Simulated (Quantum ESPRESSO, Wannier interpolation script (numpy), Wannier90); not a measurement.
# MnPd: Hall response under strain, part 2 of 2

Aim: follow the Hall conductivities of MnPd as the cell is strained.

Quantum ESPRESSO and Wannier90; PBE, plane waves, spinors with spin–orbit coupling; Wannier interpolation.

So far. Step 6 (Sums over the zone): On the meshes from coarse to fine the spin Hall component z:xy at 100 K reads -9, 56 and 45 (hbar/e) S/cm. The last step changes it by about 27 %, so the sum is not converged. Step 7 (Self-consistent run, Quantum ESPRESSO): The run ends ferromagnetic, in the typed pattern.

In doubt: a PseudoDojo file used here is known to give poor structures and forces, which bears on pressures, cells, forces and phonons.

## (8) Subspace and localisation

Level of this step: PBE plane-wave DFT on spinors with spin-orbit coupling, PseudoDojo norm-conserving fully relativistic potentials; Wannier functions (Wannier90).

Wannier90 is run for this member, with up to 200 localisation steps.

The input, w.win:

```
num_wann = 36
num_bands = 74
exclude_bands = 1-16
dis_win_max = 62.16
dis_froz_max = 20.37
dis_num_iter = 200
dis_conv_tol = 1e-7
dis_mix_ratio = 0.8
num_iter = 200
conv_tol = 1e-6
conv_window = 4
num_print_cycles = 50
guiding_centres = true
spinors = true
spn_formatted = true
write_u_matrices = true
begin projections
f=0.000000,0.000000,0.000000:s;p;d
f=0.500000,0.500000,0.500000:s;p;d
end projections
begin unit_cell_cart
ang
 2.82113060 0.00000000 0.00000000
 0.00000000 2.82113060 0.00000000
 0.00000000 0.00000000 3.72840000
end unit_cell_cart
begin atoms_frac
Mn 0.00000000 0.00000000 0.00000000
Pd 0.50000000 0.50000000 0.50000000
end atoms_frac
mp_grid = 5 5 4
begin kpoints
 0.0000000000 0.0000000000 0.0000000000
 0.0000000000 0.0000000000 0.2500000000
 0.0000000000 0.0000000000 0.5000000000
 ... (the rest of the uniform mesh)
end kpoints
```

On the command line:

```console
$ OMP_NUM_THREADS=1 mpirun -n 4 wannier90.x w > wannier90.out
```

Log:

```text
[excerpt: banners, tables of k-points and intermediate centres left out]
                                    SYSTEM
                                    ------
                              Lattice Vectors (Ang)
                    a_1     2.821131   0.000000   0.000000
                    a_2     0.000000   2.821131   0.000000
                    a_3     0.000000   0.000000   3.728400
                   Unit Cell Volume:      29.67351  (Ang^3)
                        Reciprocal-Space Vectors (Ang^-1)
                    b_1     2.227187   0.000000   0.000000
[...]
 All done: wannier90 exiting
```

This step gave:

```
gauge-invariant spread : 23.70 Å²
diagonal spread        : 0.008049 Å²
off-diagonal spread    : 6.737 Å²
total spread           : 30.45 Å²
```

Interpolated by postw90 (geninterp) along a path through the zone, the model misses the run's bands near the Fermi energy by 21 meV r.m.s. (176 meV at most).

## (9) Sums over the zone

The same sums are made on Wannier90's model.

The input, berry.in:

```
seed = w
model = wannier90
reduce_mesh = true
fermi_energy = 17.36723
temperature = 100
threads = 4
electrons = 17
moments = 0.000 0.000 3.939  0.000 0.000 0.330
meshes = 25 25 20  60 60 48  85 85 68
outer_window = 9.3 62.16
frozen_window = 9.3 20.37
l_leaves_out = 2 5  # p shells of the metals
broadening = 0.05
plane = -0.5 -0.5 -0.0  1 0 0  0 1 0
plane_points = 61
node_window = 0.2
node_mesh = 14
```

On the command line:

```console
$ python berry.py berry.in
```

Log:

```text
Wannier interpolation of Berry-phase quantities

 bands 74, functions 36, k-points 100 (5 5 4), neighbours 6
 states in the outer window: 69 to 73; frozen: 20 to 24
 subspace: Omega_I = 23.7033 A^2 [...]; least singular value of the projections 2.01e-01; [...]; share on the trial orbitals 0.9931
 total spread 30.4486 A^2
   n      centre (A)                     spread (A^2)
   1    0.6253   -0.0227    0.0376     0.8628
   2   -0.0521   -0.0484   -0.6665     0.9363
   3    1.3513    1.3781    1.9342     0.7309
   4   -0.5220   -0.3820    0.0294     0.9396
   5   -0.6124    0.0286    0.0322     0.8556
   6   -0.2100    0.6443    0.0055     0.9315
[...]
sums are averaged over 16 operations of the point group (8 with time reversal)
 Fermi level of the model for 17 electrons at 100 K: 17.4269 eV (+60 meV from the typed one)
 model ready after 34 s

 anomalous Hall conductivity at the Fermi level (S/cm)
   mesh            T = 0: yz          zx          xy    |  T: yz          zx          xy       seconds   points summed
   25   25   20          0.0         0.0      -246.3  |         0.0         0.0      -163.9      26.2     12500
   60   60   48          0.0         0.0      -197.5  |         0.0         0.0      -238.9      39.2     19600
   85   85   68          0.0         0.0      -254.1  |         0.0         0.0      -245.0      78.3     40500
 mesh 25 25 20: spin Hall z:xy x:yz y:zx      32.6     162.8     -83.3; orbital     539.0     765.5    1063.1; Nernst   0.000   0.000   0.338
 mesh 60 60 48: spin Hall z:xy x:yz y:zx      50.7     313.6    -244.5; orbital     525.2     758.2     989.1; Nernst   0.000   0.000  -0.497
 mesh 85 85 68: spin Hall z:xy x:yz y:zx      45.6      75.6    -213.9; orbital     584.5     708.1     902.7; Nernst   0.000   0.000   0.229
 largest part removed by the averaging on the shifted mesh 25 25 20 (noise of model and mesh): ahc 1231, shc 120, ohc 84

 at the Fermi level, T = 100 K: states below 17.001, density of states 0.996 /eV a cell
 anomalous Nernst conductivity yz zx xy (A/(m K)):     0.000     0.000     0.229
 plasma energies xx yy zz (eV):    5.599    5.599    7.065
 spin moment of the model (muB):    0.000    0.000    4.336
 orbital moment about the atoms (muB):   0.0000   0.0000   0.0507
 spin Hall conductivity ((hbar/e) S/cm); rows current, columns field
   x         0.0        0.0        0.0
             0.0        0.0       75.6
             0.0      213.9        0.0
   y         0.0        0.0      -75.6
             0.0        0.0        0.0
          -213.9        0.0        0.0
   z         0.0       45.6        0.0
           -45.6        0.0        0.0
             0.0        0.0        0.0
 orbital (atom-centred) Hall conductivity ((hbar/e) S/cm); rows current, columns field
   x         0.0        0.0        0.0
             0.0        0.0      708.1
             0.0     -902.7        0.0
   y         0.0        0.0     -708.1
             0.0        0.0        0.0
           902.7        0.0        0.0
   z         0.0      584.5        0.0
          -584.5        0.0        0.0
             0.0        0.0        0.0
[...]
curvature map on 61 x 61 points: largest |Omega| x y z (A^2)       12.5       17.2       21.8

 touching points of neighbouring bands within 0.2 eV: 13 found (34 s; the search isn't exhaustive)
    k (fractional)              lower band  E-EF (eV)  Chern number
  -0.0025   0.0005  -0.2550       19       0.195 line or unresolved
   0.2601  -0.4986  -0.3418       16      -0.091 line or unresolved
  -0.3483  -0.4299  -0.0003       16       0.080 line or unresolved
  -0.2781   0.4972  -0.3403       16      -0.087 line or unresolved
  -0.4238  -0.4992   0.3097       16       0.051 line or unresolved
   0.4979  -0.2381  -0.3490       16      -0.097 line or unresolved
  -0.4977  -0.2503   0.3441       16      -0.097       +1
  -0.0900  -0.4999   0.3938       16      -0.044 line or unresolved
   0.2564  -0.4957   0.3449       16      -0.097 line or unresolved
  -0.4986  -0.0461   0.4899       16      -0.072 line or unresolved
  -0.4974   0.1297   0.3833       16      -0.066 line or unresolved
  -0.0342  -0.4922  -0.4141       16      -0.008       +1
  -0.4997  -0.0109   0.4069       17       0.011       +1

 done after 237 s
```

Elapsed: 4 min, on 4 threads; peak memory 1.3 GiB.

Counting electrons on the dense mesh moves the Fermi energy by +60 meV from the typed one; the mesh and smearing of the self-consistent run and the miss of the model all enter. All sums of the script use the moved value.

The model follows the run's bands within 1.5 eV of the Fermi energy to 21 meV r.m.s. and 176 meV at worst, inside the 50 and 400 meV that were set as limits.

On the meshes from coarse to fine the Hall conductivity along the spin axis at 100 K reads -164, -239 and -245 S/cm. The last step changes it by about 3 %.

On the meshes from coarse to fine the spin Hall component z:xy at 100 K reads 33, 51 and 46 (hbar/e) S/cm. The last step changes it by about 11 %, so the sum is not converged.

## (10) The other members

The remaining members follow the same steps, on meshes that follow the cell. Their meshes and the values on the three meshes of the zone sum are listed; a run whose values don't stand shows the reason.

```csv
run,SCF mesh,Wannier mesh,finest sum,net moment (μB),"Hall value where the run is magnetic, else spin Hall, on the three meshes"
volume strain -0.030,7×7×6,5×5×4,90×90×72,4.39,"-279, -304, -310"
volume strain -0.060,7×7×6,5×5×4,90×90×72,4.38,"-343, -232, -226"
axial strain -0.020,7×7×6,5×5×4,85×85×68,4.41,"-365, -420, -398"
```

## (11) Side by side

| run | Hall conductivity along the spin axis (S/cm) | spin Hall conductivity ((hbar/e) S/cm) | miss along the path near the Fermi energy, r.m.s. (eV) |
| --- | --- | --- | --- |
| unstrained | -293 | 45 | 0.0176 |
| axial strain +0.040 | -245 | 46 | 0.0213 |
| volume strain -0.030 | -310 | 14 | 0.0191 |
| volume strain -0.060 | -226 | 2 | 0.0204 |
| axial strain -0.020 | -398 | -19 | 0.018 |

The runs together. Table of anomalous Hall conductivity by shift of the Fermi energy, zero at the neutral filling:

```csv
shift of the Fermi energy (eV),unstrained (S/cm),axial strain +0.040 (S/cm),volume strain -0.030 (S/cm),volume strain -0.060 (S/cm),axial strain -0.020 (S/cm)
-1.50,-1227,-229,-933,-1082,-2012
-1.25,-2901,-2304,-3080,-3457,-2122
-1.00,-1478,-1830,-1372,-1408,-1224
-0.75,-343,-504,-696,-839,-145
-0.50,-300,-240,-246,-270,-328
-0.25,-324,-310,-344,-359,-360
0.00,-292,-245,-310,-226,-398
0.25,-310,-278,-345,-438,-297
0.50,-366,-308,-492,-380,-621
0.75,-234,-287,-569,-489,381
1.00,-307,515,-469,-241,-239
1.25,-203,-94.1,-108,-147,-302
1.50,-328,-72.6,-280,-314,-533
```

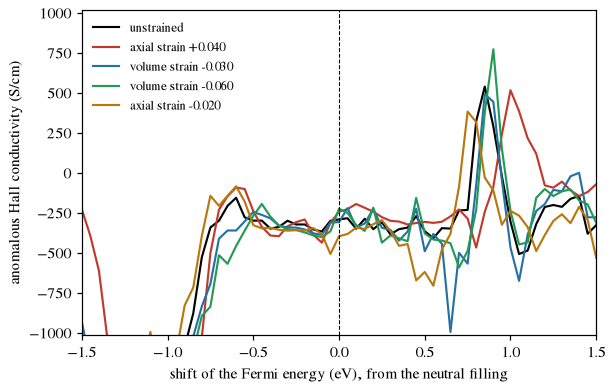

Anomalous Hall conductivity against shift of the Fermi energy.

## (12) Results

| Quantity | Value |
| --- | --- |
| Hall conductivity along the spin axis, unstrained | -293 S/cm, in doubt |
| Hall conductivity along the spin axis, axial strain +0.040 | -245 S/cm, in doubt |
| Hall conductivity along the spin axis, volume strain -0.030 | -310 S/cm |
| Hall conductivity along the spin axis, volume strain -0.060 | -226 S/cm |
| Hall conductivity along the spin axis, axial strain -0.020 | -398 S/cm |

What this shows: The Hall conductivity along the spin axis spans -398 to -226, but some of these values are in doubt, so no trend is shown. Atoms moved with the cell and were not relaxed. In doubt for unstrained: the Hall value (on the coarsest mesh the averaging over the point group removed a part that isn't small against it) and the spin Hall value (not converged in the mesh; on the coarsest mesh the averaging over the point group removed a part that isn't small against it). In doubt for axial strain +0.040: the Hall value (on the coarsest mesh the averaging over the point group removed a part that isn't small against it) and the spin Hall value (not converged in the mesh; on the coarsest mesh the averaging over the point group removed a part that isn't small against it). In doubt for volume strain -0.030: the spin Hall value (on the coarsest mesh the averaging over the point group removed a part that isn't small against it). In doubt for volume strain -0.060: the spin Hall value (the coarsest mesh lies far off, so two meshes alone agree; on the coarsest mesh the averaging over the point group removed a part that isn't small against it). In doubt for axial strain -0.020: the spin Hall value (not converged in the mesh; on the coarsest mesh the averaging over the point group removed a part that isn't small against it). The net moments of the self-consistent runs, an atom, are 2.19 μB (unstrained), 2.18 μB (axial strain +0.040), 2.19 μB (volume strain -0.030), 2.19 μB (volume strain -0.060) and 2.21 μB (axial strain -0.020). The last mesh step of the sums reaches 22 S/cm, and differences under that aren't resolved. Axial strain changes the main axis by the stated share at fixed volume. Only the intrinsic part is computed; wherever there are carriers, scattering adds side-jump and skew parts of either sign. The typed magnetic state was kept; it was not shown to be the lowest, and a real sample may order otherwise.

[Logs and program files are shortened in this print: banners, set-up blocks, solver, clock and traceback lines can be left out without a mark of their own.]

[Logs are printed without paths, hosts, clocks, repeated set-up lines and the standing remarks that a program may print on its own settings, such as how far it seeks lower states.]

[Hosts, paths, dates, database ids (printed as entryN), source tags and the programs' standing remarks are cut or masked in the printed files.]

[Where a cell is said to come from a database of computed structures, the database is the Materials Project.]

[Lattice constants of own cells that a recipe calls measured were typed without a cited source.]

[This study's Quantum ESPRESSO runs used version 7.5.]
